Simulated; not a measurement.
**SrHfO3 (Pm-3m): the cell at rest**

Task: relax SrHfO3 (Pm-3m) tightly.

Program: an electronic-structure code. Level of theory: DFT PBEsol, scalar-relativistic, plane waves, PAW; PAW set soft_1. Results are calculated unless marked as measured.

### 1. Set-up

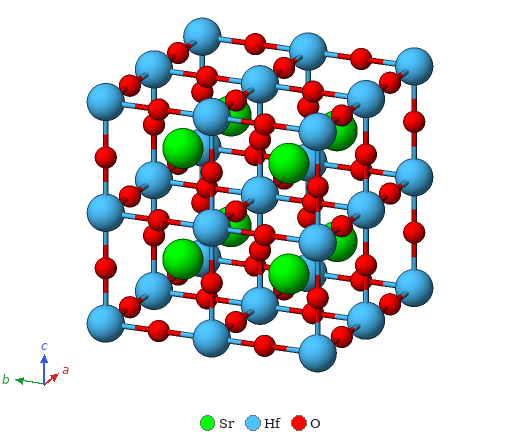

The starting structure, seen from a free direction (strontium green, hafnium blue, oxygen red). 2×2×2 cells are drawn. Some periodic images of atoms are drawn too.

### 2. Probe on a coarse mesh

First a cheap look: the gap decides the mesh and the occupations, the pressure tells how far the cell has to move.

The input, input.yaml:

```yaml
crystal:
  lattice:
    - [4.1138, 0.0, 0.0]
    - [0.0, 4.1138, 0.0]
    - [0.0, 0.0, 4.1138]
  atoms:
    - { symbol: Sr, position: [0.5, 0.5, 0.5] }
    - { symbol: Hf, position: [0.0, 0.0, 0.0] }
    - { symbol: O, position: [0.5, 0.0, 0.0] }
    - { symbol: O, position: [0.0, 0.5, 0.0] }
    - { symbol: O, position: [0.0, 0.0, 0.5] }
kpoints:
  mp_grid: { grid: [4, 4, 4] }
hamiltonian:
  xc: pbesol
  pseudopotentials: { kind: paw, paw: { folder: soft_1 }, xc_functional: pbe }
scf:
  occupations: { method: gaussian, width: 0.1 }
output:
  forces: true
  stress: true
  eigenvalues: true
```

Started as:

```
> dft run input.yaml --threads 4 --pin off --max-ram 10240MiB --backend cpu --events-out ev --progress --plain --runs-dir out
```

Numbers of over 12 decimals in the logs are rounded to 6 here.

The program printed:

```text
Engine: dft, aarch64-unknown-linux-gnu
Pseudopotentials: kind: paw
Pseudopotential: Sr, paw, valence charge 10, recommended cutoff 420 eV (normal), soft_1/Sr.paw
Pseudopotential: Hf, paw, valence charge 26, recommended cutoff 420 eV (normal), soft_1/Hf.paw
Pseudopotential: O, paw, valence charge 6, recommended cutoff 420 eV (normal), soft_1/O.paw
Functional definition: PBEsol
[...]
k-point 0: bands = [... 23 lower, 9.2973, 10.0856, 10.0856, 10.0856, 13.9804, 13.9804, 13.9804, 14.7948, ... 2 higher]
  k-point 1: bands = [... 23 lower, 8.7692, 8.9372, 9.9492, 9.9492, 14.2285, 15.2872, 15.2872, 15.8420, ... 2 higher]
  k-point 2: bands = [... 23 lower, 8.2421, 8.6298, 9.8794, 9.8794, 14.5486, 16.7205, 16.8432, 16.8432, ... 2 higher]
  k-point 9: bands = [... 23 lower, 6.7544, 10.2717, 10.2717, 10.2717, 16.4541, 16.4541, 16.4541, 18.4751, ... 2 higher]
[key lines of the parts left out:]
SCF converged after 10 iterations
Free energy (F): -20782.769176 eV
Fermi energy:    12.126031 eV
P = ⅓ Tr σ = -0.8985 GPa (-8.985 kbar)
```

Elapsed: 0.84 s, on 4 threads of Arm Neoverse V1, shared host; peak memory 0.35 GiB; 2.5 s of CPU time.

A gap read on the k-mesh alone can miss the band edges.

Numbers from this step:

- pressure: -0.8985 GPa
- gap on the k-mesh: 3.709 eV
- volume per atom: 13.92 Å³
- direct gap on mesh: 3.895 eV

The coarse mesh shows a gap of 3.71 eV and a pressure of -0.9 GPa.

### 3. Relaxation

Harmonic phonons are second derivatives at a point where the forces vanish, and they are wanted at zero stress, so atoms and cell are relaxed first.

input.yaml, the sections that differ from step 2:

```yaml
kpoints:
  mp_grid: { grid: [6, 6, 6] }
scf:
  occupations: { method: gaussian, width: 0.02 }
output:
  forces: true
  stress: true
  eigenvalues: true
  write_density: true
  write_potential: true
  elf: true
  volumetric_format: npy
relax:
  adjacent_minimum: "off"
  f_tol: 0.005
  max_steps: 80
  cell: { stress_tol: 0.05 }
# crystal, hamiltonian: as in step 2
```

The program printed:

```text
[...]
Crystal: 5 atoms, lattice volume = 69.619 Å³
Basis set: ecut = 420 eV, 1357 PW (Γ), exchange–correlation on 60×60×60 points (8 copies of the dense FFT grid, shifted against one another)
Bands: 33, of which v1, the nominal top of the filled ones, is band 27 counted from 1 (26 counted from 0)
Symmetry: 48 space group operations
[...]
k-points: 20 of 216
[...]
SCF iter   1: F=—  HF=-20784.019670 eV  |F-HF|=—  |Δ(HF+E_count)|=         —  Δρ=9.15e-2  dr2=4.75e0  ethr=3.10e-3  ⟨swp⟩=8.4  Hψ=3101  notcnv=0
[...]
SCF iter  10: F=-20782.779263 eV  HF=-20782.779263 eV  |F-HF|=2.00e-10  |Δ(HF+E_count)|=   4.64e-9  Δρ=1.72e-6  dr2=1.55e-9  ethr=1.85e-10  ⟨swp⟩=17.0  Hψ=5504  notcnv=0
SCF 1 converged in 10 iterations: F = -20782.779263 eV  dr2 = 1.55e-9
[...]
relax step   1: F+E_penalty+E_count = -20782.77926323 eV  Δ(F+E_penalty+E_count) = +0.000e0 eV  max|allowed force component| = 7.573e-30 eV/Å  Δτ_max = 0.0000 Å  P = -0.929 GPa  Ω = 69.619 Å³  (10 SCF iters, dr2 threshold 1.00e-7 eV, accepted)
Crystal: 5 atoms, lattice volume = 69.108 Å³
[...]
iter 1 solved again at ethr=1.12e-6 eV; its pass at ethr=3.10e-3 eV (dr2=6.06e-4 eV) is discarded
[...]
SCF iter   6: F=-20782.781341 eV  HF=-20782.781341 eV  |F-HF|=1.08e-8  |Δ(HF+E_count)|=   1.92e-7  Δρ=4.88e-6  dr2=1.24e-8  ethr=5.74e-10  ⟨swp⟩=10.8  Hψ=5381  notcnv=0
SCF 2 converged in 6 iterations: F = -20782.781341 eV  dr2 = 1.24e-8
  Residual-converged pass: ⟨swp⟩=1.1  Hψ=741  notcnv=0  max |occ|·‖R‖ = 7.0e-9 eV (tolerance 1.0e-8 eV)  dr2=1.24e-8  dr2_onsite=3.44e-8  max |Δocc| = 0.0e0
relax step   2: F+E_penalty+E_count = -20782.78134126 eV  Δ(F+E_penalty+E_count) = -2.078e-3 eV  max|allowed force component| = 1.749e-30 eV/Å  Δτ_max = 0.0000 Å  P = +0.353 GPa  Ω = 69.108 Å³  energy of the carried Pulay correction = +1.146e-3 eV  (6 SCF iters, dr2 threshold 5.00e-7 eV, accepted)
Crystal: 5 atoms, lattice volume = 69.248 Å³
[...]
SCF iter   4: F=-20782.781179 eV  HF=-20782.781179 eV  |F-HF|=3.19e-8  |Δ(HF+E_count)|=   5.96e-7  Δρ=1.22e-5  dr2=9.53e-8  ethr=5.78e-10  ⟨swp⟩=12.2  Hψ=6300  notcnv=0
SCF 3 converged in 4 iterations: F = -20782.781179 eV  dr2 = 9.53e-8
relax step   3: F+E_penalty+E_count = -20782.78117940 eV  Δ(F+E_penalty+E_count) = +1.619e-4 eV  max|allowed force component| = 1.333e-29 eV/Å  Δτ_max = 0.0000 Å  P = -0.002 GPa  Ω = 69.248 Å³  energy of the carried Pulay correction = +8.312e-4 eV  (4 SCF iters, dr2 threshold 3.12e-7 eV, accepted)
[...]
SCF iter   1: F=—  HF=-20782.780196 eV  |F-HF|=—  |Δ(HF+E_count)|=         —  Δρ=4.33e-5  dr2=3.05e-7  ethr=3.99e-6  ⟨swp⟩=3.1  Hψ=4786  notcnv=0
eigensolver tolerance schedule: the retry pair's looser diagonalisation over-reported the residual by 7063.07 of it (diagonalisation noise at an unbounded share of the residual, at the tolerance the schedule requests for it); recorded, not acted on — ethr = c·dr2/N_el stays at c = 1.0e-1
[...]
SCF iter   2: F=—  HF=-20782.780213 eV  |F-HF|=—  |Δ(HF+E_count)|=   1.75e-5  Δρ=1.92e-5  dr2=6.86e-8  ethr=5.65e-10  ⟨swp⟩=3.6  Hψ=1688  notcnv=0
[...]
SCF iter   7: F=-20782.780214 eV  HF=-20782.780214 eV  |F-HF|=3.64e-12  |Δ(HF+E_count)|=  5.09e-11  Δρ=1.11e-7  dr2=7.92e-12  ethr=1.00e-12  ⟨swp⟩=6.7  Hψ=3205  notcnv=0
SCF 4 converged in 7 iterations: F = -20782.780214 eV  dr2 = 7.92e-12
relax step   4: F+E_penalty+E_count = -20782.78021353 eV  Δ(F+E_penalty+E_count) = +9.659e-4 eV  max|allowed force component| = 1.157e-29 eV/Å  Δτ_max = 0.0000 Å  P = -0.027 GPa  Ω = 69.248 Å³  stress off target by 2.69e-2 GPa  SCF on the basis re-selected at this cell (its energy is not comparable with the rows above)  (7 SCF iters)
basis re-selected at this cell: Δ(F+E_penalty+E_count) = +9.659e-4 eV, ΔP = -0.025 GPa vs the last step (what re-selecting the basis moved, of the pressure what is left beyond the Pulay correction that the steps carried, after the strain that the cell walked since its last selection, with what the two solves' SCF thresholds leave and, on support functions, any second-order correction that the steps lacked; it is no m [...]
SCF converged after 7 iterations
Free energy (F): -20782.780214 eV
[...]
Internal energy: -20782.780214 eV  (E = F + TS)
E sigma→0 (E₀):  -20782.780214 eV
Fermi energy:    12.204900 eV
[...]
--- Stress (GPa, compression-positive) ---
       -0.026920      -0.000000       0.000000
       -0.000000      -0.026920      -0.000000
        0.000000      -0.000000      -0.026920
  P = ⅓ Tr σ = -0.0269 GPa (-0.269 kbar)
--- Band table (eV; the first three rows and the last of 20) ---
  k-point 0: bands = [... 23 lower, 9.3625, 10.1668, 10.1668, 10.1668, 14.0666, 14.0666, 14.0666, 14.9069, ... 2 higher]
  k-point 1: bands = [... 23 lower, 9.1725, 9.3450, 10.0828, 10.0828, 14.1854, 14.7262, 14.7262, 15.4807, ... 2 higher]
  k-point 2: bands = [... 23 lower, 8.5901, 8.8389, 9.9921, 9.9921, 14.4670, 16.0888, 16.0888, 16.3639, ... 2 higher]
  k-point 19: bands = [... 23 lower, 6.8113, 10.3432, 10.3432, 10.3432, 16.5472, 16.5472, 16.5472, 18.6013, ... 2 higher]
--- Relaxed structure (3 steps of the walk, 3 accepted, 1 SCFs on fresh bases) ---
  F+E_penalty+E_count = -20782.78021353 eV   max|allowed force component| = 1.157e-29 eV/Å   (the final SCF, on the basis selected at the relaxed cell)
  cell:  # Å, volume = 69.2478 Å³
    - [4.106471, 0, 0]
    - [0, 4.106471, 0]
    - [0, 0, 4.106471]
  atoms:
    - { symbol: Sr, position: [0.500000, 0.500000, 0.500000] }
    - { symbol: Hf, position: [0, 0, 0] }
    - { symbol: O, position: [0.500000, 0, 0] }
    - { symbol: O, position: [0, 0.500000, 0] }
    - { symbol: O, position: [0, 0, 0.500000] }
```

Run time: 4.5 s. Hardware: 4 threads; peak memory 0.41 GiB; 16 s of CPU time.

Relaxation path:

| step | energy less that of the first step (eV) | largest force component (eV/Å) | pressure (GPa) | volume (Å³) |
| --- | --- | --- | --- | --- |
| 1 | 0.0000 | 0.0000 | -0.93 | 69.62 |
| 2 | -0.0021 | 0.0000 | 0.35 | 69.11 |
| 3 | -0.0019 | 0.0000 | 0.00 | 69.25 |
| 4* | -0.0010 | 0.0000 | -0.03 | 69.25 |

Relaxation steps marked * repeat the geometry before them on a plane-wave basis chosen anew for their cell, so energy and pressure can jump there.

The run keeps the 48 symmetry operations that it works with, so distortions that break them were not tested.

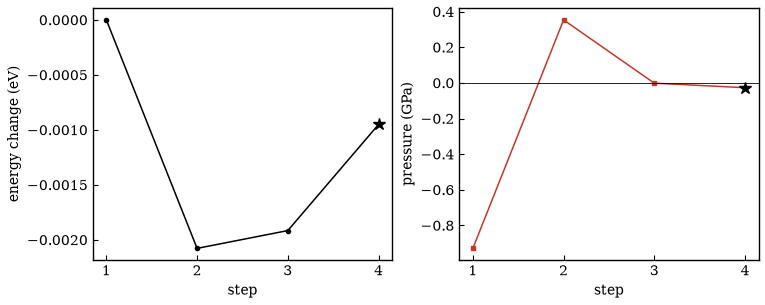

Energy and pressure along the relaxation. Stars mark steps on a basis chosen anew.

| conventional cell, symmetrised | before | after | change |
| --- | --- | --- | --- |
| a (Å) | 4.114 | 4.106 | -0.2 % |
| b (Å) | 4.114 | 4.106 | -0.2 % |
| c (Å) | 4.114 | 4.106 | -0.2 % |
| volume (Å³/atom) | 13.92 | 13.85 | -0.5 % |

The relaxed structure:

```cif
data_structure
_symmetry_space_group_name_H-M 'P 1'
_symmetry_Int_Tables_number 1
_cell_length_a 4.1065
_cell_length_b 4.1065
_cell_length_c 4.1065
_cell_angle_alpha 90.000
_cell_angle_beta 90.000
_cell_angle_gamma 90.000
_cell_volume 69.25
loop_
_atom_site_label
_atom_site_type_symbol
_atom_site_fract_x
_atom_site_fract_y
_atom_site_fract_z
_atom_site_occupancy
Sr1 Sr 0.50000 0.50000 0.50000 1
Hf2 Hf 0.00000 0.00000 0.00000 1
O3 O 0.50000 0.00000 0.00000 1
O4 O 0.00000 0.50000 0.00000 1
O5 O 0.00000 0.00000 0.50000 1
```

This step gave:

- pressure: -0.02692 GPa
- gap on the k-mesh: 3.723 eV
- volume per atom: 13.85 Å³
- direct gap on mesh: 3.900 eV

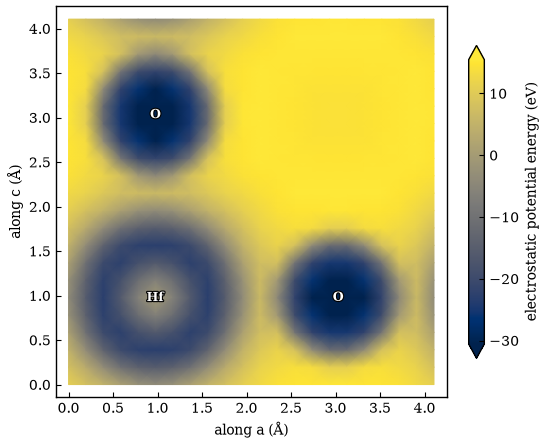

Electrostatic potential energy in the ac plane at fractional y = 0.000, with atoms of Hf and O within 0.2 Å of it. With pseudopotentials it is smooth inside the atoms' cores, unlike the true potential. The map starts off the cell's origin, so that atoms lie inside it.

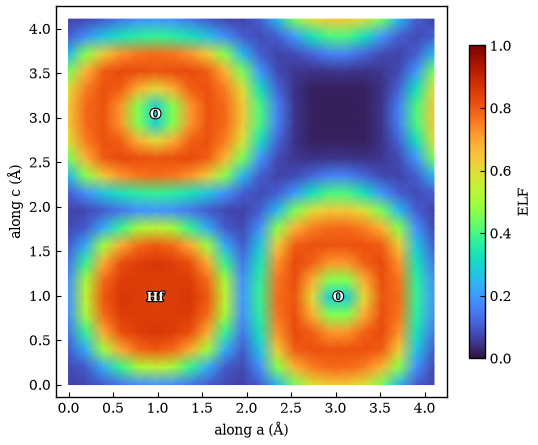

ELF in the ac plane at fractional y = 0.000, with atoms of Hf and O within 0.2 Å of it. It is the smooth field of the valence electrons, not physical close to the nuclei. The map starts off the cell's origin, so that atoms lie inside it.

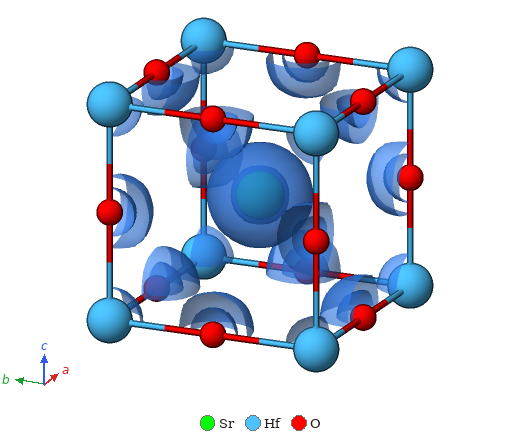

Surface of ELF = 0.78.

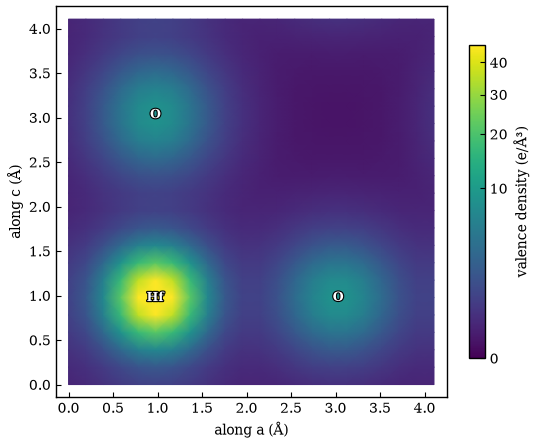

Valence density in the ac plane at fractional y = 0.000, with atoms of Hf and O within 0.2 Å of it. It is the smooth field of the valence electrons, not physical close to the nuclei. The map starts off the cell's origin, so that atoms lie inside it. The colour scale is stretched toward low values.

In this step the volume went from 13.92 to 13.85 Å³/atom.

### 4. Relaxing to small forces for the phonons

Phonons need a cell at rest on their own settings, so the relaxation is repeated with tight tolerances on forces and stress, using the mesh and the filling of the phonon run that follows.

The input, input.yaml:

```yaml
crystal:
  lattice:
    - [4.1064708423, 0.0, 0.0]
    - [0.0, 4.1064708423, 0.0]
    - [0.0, 0.0, 4.1064708423]
  atoms:
    - { symbol: Sr, position: [0.5, 0.5, 0.5] }
    - { symbol: Hf, position: [0.0, 0.0, 0.0] }
    - { symbol: O, position: [0.5, 0.0, 0.0] }
    - { symbol: O, position: [0.0, 0.5, 0.0] }
    - { symbol: O, position: [0.0, 0.0, 0.5] }
kpoints:
  mp_grid: { grid: [8, 8, 8] }
hamiltonian:
  xc: pbesol
  pseudopotentials: { kind: paw, paw: { folder: soft_1 }, xc_functional: pbe }
scf:
  occupations: { method: fixed }
output:
  forces: true
  stress: true
  eigenvalues: true
relax:
  adjacent_minimum: "off"
  f_tol: 0.001
  max_steps: 60
  cell: { stress_tol: 0.01 }
```

The program printed:

```text
[...]
Crystal: 5 atoms, lattice volume = 69.248 Å³
Basis set: ecut = 420 eV, 1357 PW (Γ), exchange–correlation on 60×60×60 points (8 copies of the dense FFT grid, shifted against one another)
Bands: 33, of which v1, the nominal top of the filled ones, is band 27 counted from 1 (26 counted from 0)
Symmetry: 48 space group operations
[...]
k-points: 35 of 512
[...]
--- Relaxed structure (3 steps of the walk, 3 accepted, 1 SCFs on fresh bases) ---
[...]
cell:  # Å, volume = 69.2364 Å³
    - [4.106244, 0, 0]
    - [0, 4.106244, 0]
    - [0, 0, 4.106244]
  atoms:
    - { symbol: Sr, position: [0.5, 0.5, 0.5] }
    - { symbol: Hf, position: [0, 0, 0] }
    - { symbol: O, position: [0.5, 0, 0] }
    - { symbol: O, position: [0, 0.5, 0] }
    - { symbol: O, position: [0, 0, 0.5] }
[key lines of the parts left out:]
SCF converged after 9 iterations
Free energy (F): -20782.780495 eV
Fermi energy:    10.345417 eV
P = ⅓ Tr σ = -0.0007 GPa (-0.007 kbar)
```

It took 5.7 s on 4 threads; peak memory 0.43 GiB.

Little changed from the start: no atom moved by 0.005 Å and no cell edge by 0.1 %.

This step gave:

* pressure: -6.74e-4 GPa
* gap on the k-mesh: 3.724 eV

The forces vanish by symmetry and the pressure is -0.001 GPa, within the tolerances set. The cell now holds 13.85 Å³/atom.

### 5. Outcome

| Quantity | Value |
| --- | --- |
| space group after relaxation (within 0.01 Å) | Pm-3m |
| lattice constant a | 4.106 Å |
| lattice constant b | 4.106 Å |
| lattice constant c | 4.106 Å |
| volume per atom | 13.8 Å³ |
| gap on the k-mesh | 3.72 eV |

What this shows: The forces vanish by symmetry and the pressure is -0.001 GPa, within the tolerances set. The cell now holds 13.85 Å³/atom. The relaxation keeps the symmetry of its start, so it says nothing on stability against lower symmetry. Spin-orbit coupling is left out, which can matter for the heavy elements here. The PAW files were made for PBE and serve the other functionals too.

[Logs are printed without paths, hosts, clocks, repeated set-up lines and the standing remarks that a program may print on its own settings, such as how far it seeks lower states.]

[Hosts, paths, dates, database ids (printed as entryN), source tags and the programs' standing remarks are cut or masked in the printed files.]
